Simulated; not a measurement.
# Zone-centre vibrations of SiC

Moissanite (SiC) in the hexagonal space group P6₃mc; a = 3.077 Å and c = 5.049 Å. Zone-centre modes computed with PBEsol by linear response (a plane-wave cutoff of 1116 eV and 9 × 9 × 6 k-points), at the computed lattice constants. Each line is drawn with a width of 10 cm⁻¹, chosen for the plot; the lines are those of transverse modes, and the longitudinal ones of polar modes lie higher.

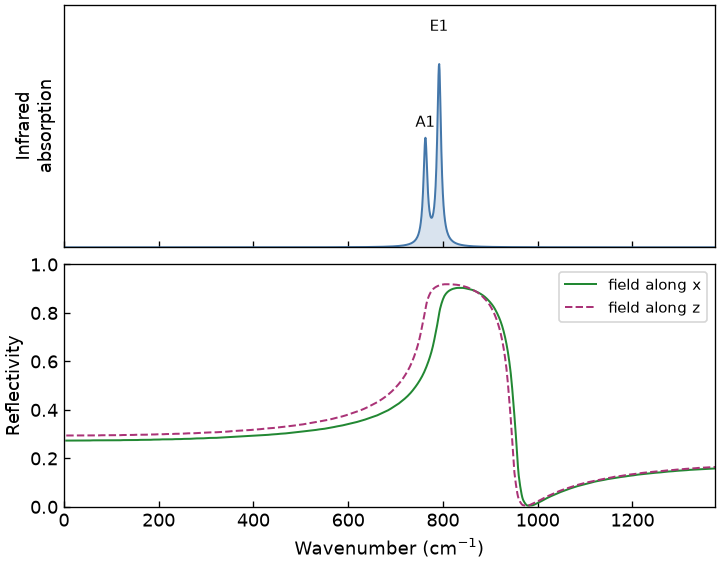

## Questions

1. At which wavenumber is the strongest infrared line?
2. How many lines does the infrared spectrum show, counting those above 3 % of the strongest?

## Answers

1. 792.0 cm⁻¹.
2. Two, although there are 9 optical modes at the zone centre.

With the field along x more than 80 % of the light is reflected from about 795 to 915 cm⁻¹: the reststrahlen band. The reflectivity treats each mode as an oscillator whose damping is assumed to be 2 % of its frequency.

Measured cost: 46 s on 4 threads of Arm Neoverse V2, shared host (DFPT phonons, PBEsol, SiC, 4 atoms, k-mesh 9×9×6, cutoff 1115.7 eV).
